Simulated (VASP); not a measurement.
# A VASP study of SnTe (r2SCAN): structure first, properties next

Aim: relax SnTe, then compute properties on the relaxed cell. The steps: full relaxation (r2SCAN), second relaxation, single point with fields (r2SCAN), band structure (r2SCAN), density of states (r2SCAN), zone-centre phonons (r2SCAN) and bands along the symmetry lines (r2SCAN + SOC). Left out of this account: 1 further run (core levels: core levels are not valid at this level). The start is a cell from a database of measured crystal structures.

Program: VASP 6.6.1. Level of theory: r2SCAN; plane waves and PAW (Sn_d, Te), in the first sound run; inputs show where later runs differ. Results are calculated unless marked as measured.

### Step 1. The starting structure

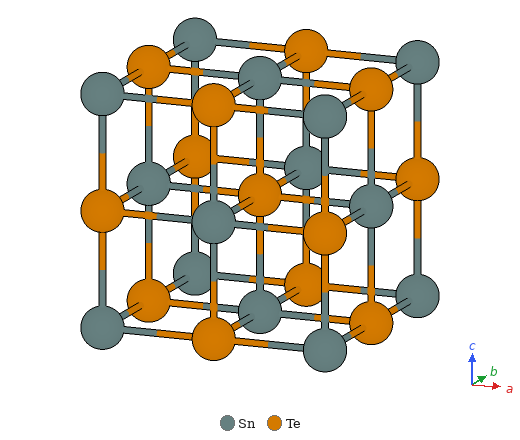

The starting structure, seen slightly off an axis (tin teal, tellurium orange). This picture shows the conventional cell, with its axes. Some periodic images of atoms are drawn too.

### Step 2. Full relaxation (r2SCAN)

The start need not lie at this functional's minimum. ISIF = 3 frees volume, shape and positions, and EDIFFG sets the threshold on forces and stress at which the search stops. r2SCAN adds the kinetic-energy density, costs more than a GGA and is run with LASPH.

File INCAR:

```
SYSTEM = SnTe
PREC = Accurate
ENCUT = 400
EDIFF = 1E-06
NELM = 100
ISMEAR = 0
SIGMA = 0.05
LREAL = .FALSE.
ALGO = Normal
METAGGA = R2SCAN
LASPH = .TRUE.
NBANDS = 16
LORBIT = 11
LWAVE = .FALSE.
LCHARG = .FALSE.
KPAR = 2
IBRION = 2
NSW = 60
ISIF = 3
EDIFFG = -0.01
```

File POSCAR:

```
SnTe
1.0
    0.0000000000      3.1565000000      3.1565000000
    3.1565000000      0.0000000000      3.1565000000
    3.1565000000      3.1565000000      0.0000000000
Sn Te
1 1
Direct
    0.0000000000      0.0000000000      0.0000000000
    0.5000000000      0.5000000000      0.5000000000
```

File KPOINTS:

```
Automatic mesh
0
Gamma
6 6 6
0 0 0
```

PAW data sets: Sn_d and Te (PBE family, release 64).

On the command line:

```console
> mpirun -np 2 vasp_std
```

Output:

```text
[banner, memory and clock lines left out]
running    2 mpi-ranks, on    1 nodes
 distrk:  each k-point on    1 cores,    2 groups
 distr:  one band on    1 cores,    1 groups

 POSCAR found type information on POSCAR SnTe
 POSCAR found :  2 types and       2 ions
|                                                                             |
|               ----> ADVICE to this user running VASP <----                  |
|                                                                             |
|     You enforced a specific xc type in the INCAR file but a different       |
|     [... a line on the potential file left out ...]
|     I HOPE YOU KNOW WHAT YOU ARE DOING!                                     |
|                                                                             |

 LDA part: xc-table for (None), standard interpolation
 POSCAR, INCAR and KPOINTS ok, starting setup
 FFT: planning ... GRIDC
 FFT: planning ... GRID_SOFT
 FFT: planning ... GRID
 WAVECAR not read
 entering main loop
       N       E                     dE             d eps       ncg     rms          rms(c)
DAV:   1     0.660066421181E+02    0.66007E+02   -0.84466E+03   512   0.120E+03
DAV:   2    -0.446420299539E+02   -0.11065E+03   -0.10854E+03   568   0.318E+02
DAV:   3    -0.535309450635E+02   -0.88889E+01   -0.88739E+01   656   0.830E+01
DAV:   4    -0.537590913167E+02   -0.22815E+00   -0.22810E+00   640   0.148E+01
DAV:   5    -0.537688430236E+02   -0.97517E-02   -0.97516E-02   712   0.276E+00    0.493E+00
DAV:   6    -0.506695259948E+02    0.30993E+01   -0.70209E-01   656   0.122E+01    0.339E+00
DAV:   7    -0.506696005993E+02   -0.74605E-04   -0.96262E-02   600   0.225E+00    0.105E+00
DAV:   8    -0.506725452290E+02   -0.29446E-02   -0.66844E-03   616   0.639E-01    0.464E-01
DAV:   9    -0.506726482463E+02   -0.10302E-03   -0.15226E-03   600   0.192E-01    0.179E-01
DAV:  10    -0.506727416857E+02   -0.93439E-04   -0.15136E-04   664   0.106E-01    0.522E-02
DAV:  11    -0.506727635739E+02   -0.21888E-04   -0.40153E-05   640   0.473E-02    0.216E-02
DAV:  12    -0.506727638102E+02   -0.23625E-06   -0.35119E-06   640   0.281E-02
   1 F= -.50672764E+02 E0= -.50672343E+02  d E =-.506728E+02
 curvature:   0.00 expect dE= 0.000E+00 dE for cont linesearch  0.000E+00
 trial: gam= 0.00000 g(F)=  0.601E-60 g(S)=  0.228E-01 ort = 0.000E+00 (trialstep = 0.100E+01)
 search vector abs. value=  0.228E-01
 bond charge predicted
       N       E                     dE             d eps       ncg     rms          rms(c)
DAV:   1    -0.509252584665E+02   -0.25249E+00   -0.58656E+00   616   0.377E+01    0.293E+00
DAV:   2    -0.507315860459E+02    0.19367E+00   -0.33062E-01   648   0.844E+00    0.128E+00
DAV:   3    -0.506818766907E+02    0.49709E-01   -0.15112E-01   664   0.563E+00    0.256E-01
DAV:   4    -0.506807150224E+02    0.11617E-02   -0.43995E-03   560   0.615E-01    0.131E-01
DAV:   5    -0.506802522616E+02    0.46276E-03   -0.64054E-04   664   0.214E-01    0.697E-02
DAV:   6    -0.506802265813E+02    0.25680E-04   -0.13090E-04   592   0.973E-02    0.228E-02
DAV:   7    -0.506802266259E+02   -0.44603E-07   -0.11037E-05   680   0.399E-02    0.111E-02
DAV:   8    -0.506802277198E+02   -0.10939E-05   -0.27412E-06   528   0.135E-02    0.342E-03
DAV:   9    -0.506802277008E+02    0.18967E-07   -0.46301E-07   352   0.657E-03
   2 F= -.50680228E+02 E0= -.50680199E+02  d E =-.746389E-02
 trial-energy change:   -0.007464  1 .order   -0.007695   -0.022768    0.007378
 step:   0.7466(harm=  0.7553)  dis= 0.00000  next Energy=   -50.681166 (dE=-0.840E-02)
 bond charge predicted
       N       E                     dE             d eps       ncg     rms          rms(c)
DAV:   1    -0.506969473365E+02   -0.16720E-01   -0.35752E-01   632   0.874E+00    0.750E-01
DAV:   2    -0.506843516571E+02    0.12596E-01   -0.21677E-02   640   0.220E+00    0.323E-01
DAV:   3    -0.506812477033E+02    0.31040E-02   -0.90990E-03   664   0.140E+00    0.636E-02
DAV:   4    -0.506811771201E+02    0.70583E-04   -0.27763E-04   536   0.153E-01    0.331E-02
DAV:   5    -0.506811640849E+02    0.13035E-04   -0.35463E-05   680   0.478E-02    0.196E-02
DAV:   6    -0.506811654631E+02   -0.13782E-05   -0.86260E-06   576   0.235E-02    0.457E-03
DAV:   7    -0.506811646091E+02    0.85409E-06   -0.56402E-07   344   0.892E-03
   3 F= -.50681165E+02 E0= -.50681092E+02  d E =-.840080E-02
 curvature:  -0.38 expect dE=-0.951E-07 dE for cont linesearch -0.951E-07
 trial: gam=-0.00332 g(F)=  0.255E-60 g(S)=  0.252E-06 ort = 0.758E-04 (trialstep = 0.949E+00)
 search vector abs. value=  0.103E-09
 reached required accuracy - stopping structural energy minimisation
```

Wall time 35 s (2 MPI ranks of AMD EPYC 9R45, shared host); peak memory 0.31 GiB; 68 s of CPU time.

The logs omit lines about the potential files and the build; timing stands in the text.

Parts of OUTCAR (step 2):

```text
ion  position               nearest neighbor table
   1  0.000  0.000  0.000-   2 3.16   2 3.16   2 3.16   2 3.16   2 3.16   2 3.16
   2  0.500  0.500  0.500-   1 3.16   1 3.16   1 3.16   1 3.16   1 3.16   1 3.16

  LATTYP: Found a face centered cubic cell.
 ALAT       =     6.3130000000

 Subroutine GETGRP returns: Found 48 space group operations
 (whereof 48 operations were pure point group operations)

The static configuration has the point symmetry O_h .

 Found     16 irreducible k-points:

   k-points           NKPTS =     16   k-points in BZ     NKDIM =     16   number of bands    NBANDS=     16

   dimension x,y,z NGX =    30 NGY =   30 NGZ =   30
   dimension x,y,z NGXF=    60 NGYF=   60 NGZF=   60

   ENCUT  =  400.0 eV  29.40 Ry    5.42 a.u.   7.28  7.28  7.28*2*pi/ulx,y,z

   NELECT =      20.0000    total number of electrons

 k-points in reciprocal lattice and weights: Automatic mesh
   0.00000000  0.00000000  0.00000000       0.005
   0.16666667  0.00000000  0.00000000       0.037
   0.33333333  0.00000000  0.00000000       0.037
   0.50000000  0.00000000  0.00000000       0.019
   0.16666667  0.16666667  0.00000000       0.028
   0.33333333  0.16666667  0.00000000       0.111
   0.50000000  0.16666667  0.00000000       0.111
  -0.33333333  0.16666667  0.00000000       0.111
  -0.16666667  0.16666667  0.00000000       0.056
[...]
-0.33333333  0.33333333  0.16666667       0.111
  -0.33333333  0.50000000  0.16666667       0.056

 average (electrostatic) potential at core
       1-106.6481       2 -93.0964

 E-fermi :   6.6406

 k-point     1 :       0.0000    0.0000    0.0000
  band No.  band energies     occupation
    ...
      6      -6.6515      2.00000
      7       1.6881      2.00000
      8       4.1910      2.00000
      9       4.1910      2.00000
     10       4.1910      2.00000
     11       9.9329      0.00000
     12       9.9330      0.00000
     13       9.9330      0.00000
     14      11.6082      0.00000
     15      11.6082      0.00000
    ...

 k-point     2 :       0.1667    0.0000    0.0000
  band No.  band energies     occupation
    ...
      6      -6.4197      2.00000
      7       0.5243      2.00000
      8       4.2417      2.00000
      9       4.2417      2.00000
     10       5.0104      2.00000
     11       8.8721      0.00000
     12       8.8721      0.00000
     13       8.9755      0.00000
     14      11.6163      0.00000
     15      12.1687      0.00000
    ...

 k-point     3 :       0.3333    0.0000    0.0000
  band No.  band energies     occupation
    ...
      6      -5.8196      2.00000
      7      -1.1812      2.00000
      8       4.4096      2.00000
      9       4.4096      2.00000
     10       5.9068      2.00000
     11       7.5002      0.00000
     12       7.5003      0.00000
     13       7.6322      0.00000
     14      12.7276      0.00000
     15      13.7090      0.00000
    ...

  Total        0.0018669      0.0018669      0.0018669     -0.0000000     -0.0000000     -0.0000000
  in kB        0.0461415      0.0461415      0.0461415     -0.0000000     -0.0000000     -0.0000000
  external PRESSURE =       0.0461415 kB  Pullay stress =       0.0000000 kB

  energy-cutoff  :      400.00
  volume of cell :       64.82
      direct lattice vectors                 reciprocal lattice vectors
     0.000000000  3.188383796  3.188383796    -0.156819264  0.156819264  0.156819264
     3.188383796  0.000000000  3.188383796     0.156819264 -0.156819264  0.156819264
     3.188383796  3.188383796  0.000000000     0.156819264  0.156819264 -0.156819264

 POSITION                                       TOTAL-FORCE (eV/Angst)
 -----------------------------------------------------------------------------------
      0.00000      0.00000      0.00000        -0.000000     -0.000000     -0.000000
      3.18838      3.18838      3.18838         0.000000      0.000000      0.000000
 -----------------------------------------------------------------------------------
    total drift:                               -0.000000      0.000000      0.000000

  FREE ENERGIE OF THE ION-ELECTRON SYSTEM (eV)
  ---------------------------------------------------
  free  energy   TOTEN  =       -50.6811646091 eV

  energy  without entropy=      -50.6810188294  energy(sigma->0) =      -50.68109172

 reached required accuracy - stopping structural energy minimisation

 total charge
# of ion       s       p       d       tot
------------------------------------------
    1        1.352   0.724   9.978  12.053
    2        1.383   2.004   0.027   3.414
--------------------------------------------------
tot          2.735   2.728  10.004  15.467

[... 3 further parts left out ...]
```

CONTCAR:

```
SnTe
   1.00000000000000
     0.0000000000000000    3.1883837957443841    3.1883837957443841
     3.1883837957443841    0.0000000000000000    3.1883837957443841
     3.1883837957443841    3.1883837957443841    0.0000000000000000
  Sn              Te
     1     1
Direct
     0.0000000000000000    0.0000000000000000    0.0000000000000000
     0.5000000000000000    0.5000000000000000    0.5000000000000000
```

The gap is read on the k-mesh alone, so it is an upper bound where the band edges lie off the mesh. The PAW data sets were made with PBE, which is usual practice but a small mismatch for other functionals. The run keeps the 48 symmetry operations of its start, so it cannot find a distortion of lower symmetry.

Relaxation path:

| step | energy less that of the first step (eV) | largest force (eV/Å) | pressure (GPa) | volume (Å³) |
| --- | --- | --- | --- | --- |
| 1 | 0.0000 | 0.0000 | 1.43 | 62.90 |
| 2 | -0.0075 | 0.0000 | -0.44 | 65.49 |
| 3 | -0.0084 | 0.0000 | 0.00 | 64.82 |

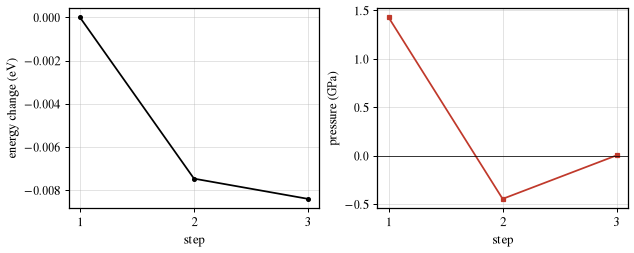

Energy and pressure along the relaxation.

| conventional cell, symmetrised | before | after | change |
| --- | --- | --- | --- |
| a (Å) | 6.313 | 6.377 | +1.0 % |
| b (Å) | 6.313 | 6.377 | +1.0 % |
| c (Å) | 6.313 | 6.377 | +1.0 % |
| volume (Å³/atom) | 31.45 | 32.41 | +3.1 % |

The relaxed structure:

```xyz
2
Lattice="0.0000 3.1884 3.1884 3.1884 0.0000 3.1884 3.1884 3.1884 0.0000" Properties=species:S:1:pos:R:3 pbc="T T T"
Sn    0.0000    0.0000    0.0000
Te    3.1884    3.1884    3.1884
```

This step gave:

```yaml
electrons: 20
bands: 16
irreducible_k_points: 16
symmetry_operations: 48
free_energy_toten: -50.6812 eV
energy_at_zero_smearing: -50.6811 eV
fermi_energy: 6.641 eV
pressure: 0.004614 GPa
metallic: no
valence_top_at_k: 0.5, 0, 0
conduction_bottom_at_k: 0.5, 0, 0
least_direct_gap_at_k: 0.5, 0, 0
scf_cycles_over_all_ionic_steps: 28
gap_on_the_k_mesh: 0.1403 eV
least_direct_gap_on_the_k_mesh: 0.1403 eV
```

It ends with forces that vanish by symmetry and a pressure of 0.00 GPa. The volume lies +3.1 % from that of the database's start.

### Step 3. Second relaxation

A relaxation keeps the plane waves of the cell it began with, so it is repeated from the new cell, on a basis made for it.

INCAR is that of step 2.

File POSCAR:

```
SnTe
1.0
    0.0000000000      3.1883837957      3.1883837957
    3.1883837957      0.0000000000      3.1883837957
    3.1883837957      3.1883837957      0.0000000000
Sn Te
1 1
Direct
    0.0000000000      0.0000000000      0.0000000000
    0.5000000000      0.5000000000      0.5000000000
```

KPOINTS is that of step 2.

On the command line:

```console
> mpirun -np 2 vasp_std
```

Output:

```text
[banner, memory and clock lines left out]
running    2 mpi-ranks, on    1 nodes
 distrk:  each k-point on    1 cores,    2 groups
 distr:  one band on    1 cores,    1 groups

 POSCAR found type information on POSCAR SnTe
 POSCAR found :  2 types and       2 ions
 [... a notice as in an earlier step ...]

 LDA part: xc-table for (None), standard interpolation
 POSCAR, INCAR and KPOINTS ok, starting setup
 FFT: planning ... GRIDC
 FFT: planning ... GRID_SOFT
 FFT: planning ... GRID
 WAVECAR not read
 entering main loop
       N       E                     dE             d eps       ncg     rms          rms(c)
DAV:   1     0.739262111107E+02    0.73926E+02   -0.86956E+03   528   0.125E+03
DAV:   2    -0.434848787538E+02   -0.11741E+03   -0.11449E+03   576   0.335E+02
DAV:   3    -0.535171297491E+02   -0.10032E+02   -0.99267E+01   632   0.875E+01
DAV:   4    -0.537855708174E+02   -0.26844E+00   -0.26841E+00   624   0.158E+01
DAV:   5    -0.537977630222E+02   -0.12192E-01   -0.12192E-01   784   0.308E+00    0.452E+00
DAV:   6    -0.506785010242E+02    0.31193E+01   -0.72145E-01   656   0.123E+01    0.316E+00
DAV:   7    -0.506780489246E+02    0.45210E-03   -0.10338E-01   624   0.225E+00    0.101E+00
DAV:   8    -0.506814265925E+02   -0.33777E-02   -0.73971E-03   616   0.680E-01    0.489E-01
DAV:   9    -0.506818515687E+02   -0.42498E-03   -0.13777E-03   608   0.195E-01    0.166E-01
DAV:  10    -0.506819456246E+02   -0.94056E-04   -0.14065E-04   696   0.107E-01    0.564E-02
DAV:  11    -0.506819707860E+02   -0.25161E-04   -0.54463E-05   664   0.642E-02    0.301E-02
DAV:  12    -0.506819703036E+02    0.48247E-06   -0.52836E-06   640   0.346E-02
   1 F= -.50681970E+02 E0= -.50681898E+02  d E =-.506820E+02
 curvature:   0.00 expect dE= 0.000E+00 dE for cont linesearch  0.000E+00
 trial: gam= 0.00000 g(F)=  0.257E-60 g(S)=  0.475E-04 ort = 0.000E+00 (trialstep = 0.100E+01)
 search vector abs. value=  0.475E-04
 bond charge predicted
       N       E                     dE             d eps       ncg     rms          rms(c)
DAV:   1    -0.506824758328E+02   -0.50505E-03   -0.11790E-02   648   0.161E+00    0.135E-01
DAV:   2    -0.506820668558E+02    0.40898E-03   -0.70159E-04   632   0.395E-01    0.587E-02
DAV:   3    -0.506819625109E+02    0.10434E-03   -0.30556E-04   672   0.256E-01    0.114E-02
DAV:   4    -0.506819580495E+02    0.44615E-05   -0.93102E-06   568   0.287E-02    0.583E-03
DAV:   5    -0.506819559972E+02    0.20523E-05   -0.10358E-06   472   0.885E-03    0.305E-03
DAV:   6    -0.506819555404E+02    0.45675E-06   -0.35035E-07   312   0.489E-03
   2 F= -.50681956E+02 E0= -.50681894E+02  d E =0.147631E-04
 trial-energy change:    0.000015  1 .order   -0.000003   -0.000048    0.000042
 step:   0.2889(harm=  0.5318)  dis= 0.00000  next Energy=   -50.681977 (dE=-0.644E-05)
 bond charge predicted
       N       E                     dE             d eps       ncg     rms          rms(c)
DAV:   1    -0.506822352922E+02   -0.27930E-03   -0.60498E-03   632   0.115E+00    0.972E-02
DAV:   2    -0.506820235460E+02    0.21175E-03   -0.36289E-04   640   0.284E-01    0.421E-02
DAV:   3    -0.506819718417E+02    0.51704E-04   -0.15489E-04   664   0.183E-01    0.815E-03
DAV:   4    -0.506819718501E+02   -0.83310E-08   -0.47272E-06   560   0.203E-02
   3 F= -.50681972E+02 E0= -.50681903E+02  d E =-.154652E-05
 curvature:  -0.19 expect dE=-0.247E-05 dE for cont linesearch -0.247E-05
 trial: gam=-0.24969 g(F)=  0.435E-60 g(S)=  0.127E-04 ort = 0.246E-04 (trialstep = 0.858E+00)
 search vector abs. value=  0.341E-05
 reached required accuracy - stopping structural energy minimisation
```

Elapsed: 29 s, on 2 MPI ranks; peak memory 0.3 GiB.

From OUTCAR (step 3):

```text
  LATTYP: Found a face centered cubic cell.
 ALAT       =     6.3767675914

The static configuration has the point symmetry O_h .

 Found     16 irreducible k-points:

   ENCUT  =  400.0 eV  29.40 Ry    5.42 a.u.   7.35  7.35  7.35*2*pi/ulx,y,z

   NELECT =      20.0000    total number of electrons

 E-fermi :   6.6332

 k-point     1 :       0.0000    0.0000    0.0000
  band No.  band energies     occupation
    ...
      6      -6.6544      2.00000
      7       1.6788      2.00000
      8       4.1855      2.00000
      9       4.1855      2.00000
     10       4.1855      2.00000
     11       9.9247      0.00000
     12       9.9249      0.00000
     13       9.9249      0.00000
     14      11.6025      0.00000
     15      11.6025      0.00000
    ...

 k-point     2 :       0.1667    0.0000    0.0000
  band No.  band energies     occupation
    ...
      6      -6.4227      2.00000
      7       0.5173      2.00000
      8       4.2363      2.00000
      9       4.2363      2.00000
     10       5.0032      2.00000
     11       8.8649      0.00000
     12       8.8650      0.00000
     13       8.9679      0.00000
     14      11.6104      0.00000
     15      12.1628      0.00000
    ...

  Total        0.0132622      0.0132622      0.0132622      0.0000000      0.0000000      0.0000000
  in kB        0.3276065      0.3276065      0.3276065      0.0000000      0.0000000      0.0000000
  external PRESSURE =       0.3276065 kB  Pullay stress =       0.0000000 kB

  energy-cutoff  :      400.00
  volume of cell :       64.86
      direct lattice vectors                 reciprocal lattice vectors
     0.000000000  3.188953143  3.188953143    -0.156791266  0.156791266  0.156791266
     3.188953143 -0.000000000  3.188953143     0.156791266 -0.156791266  0.156791266
     3.188953143  3.188953143 -0.000000000     0.156791266  0.156791266 -0.156791266

 POSITION                                       TOTAL-FORCE (eV/Angst)
 -----------------------------------------------------------------------------------
      0.00000      0.00000     -0.00000        -0.000000     -0.000000     -0.000000
      3.18895      3.18895      3.18895         0.000000      0.000000      0.000000
 -----------------------------------------------------------------------------------
    total drift:                                0.000000      0.000000      0.000000

  FREE ENERGIE OF THE ION-ELECTRON SYSTEM (eV)
  ---------------------------------------------------
  free  energy   TOTEN  =       -50.6819718501 eV

  energy  without entropy=      -50.6818335561  energy(sigma->0) =      -50.68190270

 total charge
# of ion       s       p       d       tot
------------------------------------------
    1        1.352   0.724   9.978  12.053
    2        1.383   2.004   0.027   3.414
--------------------------------------------------
tot          2.735   2.727  10.004  15.467

[... 5 parts as in an earlier step ...]

[... 6 further parts left out ...]
```

Little changed from the start: no atom moved by 0.005 Å and no cell edge by 0.1 %.

This step gave:

| Item | Value |
| --- | --- |
| free energy (TOTEN) | -50.6820 eV |
| energy at zero smearing | -50.6819 eV |
| Fermi energy | 6.633 eV |
| pressure | 0.03276 GPa |
| SCF cycles over all ionic steps | 22 |
| gap on the k-mesh | 0.1422 eV |
| least direct gap on the k-mesh | 0.1422 eV |

It ends with forces that vanish by symmetry and a pressure of 0.03 GPa. The volume moved by only 0.05 %, so the volume is settled.

(Part 1 of 3 ends here.)

[Lines on the potential files, build, host, timing and source positions are cut from VASP's logs without a mark.]

[Logs are printed without paths, hosts, clocks, repeated set-up lines and the standing remarks that a program may print on its own settings, such as how far it seeks lower states.]

[Hosts, paths, dates, database ids (printed as entryN), source tags and the programs' standing remarks are cut or masked in the printed files.]

[A measured line is paired with the nearest computed mode of its activity, which favours agreement.]

[In band tables of VASP the shares of atoms and orbitals are scaled to a sum of 1 inside the atoms' spheres.]
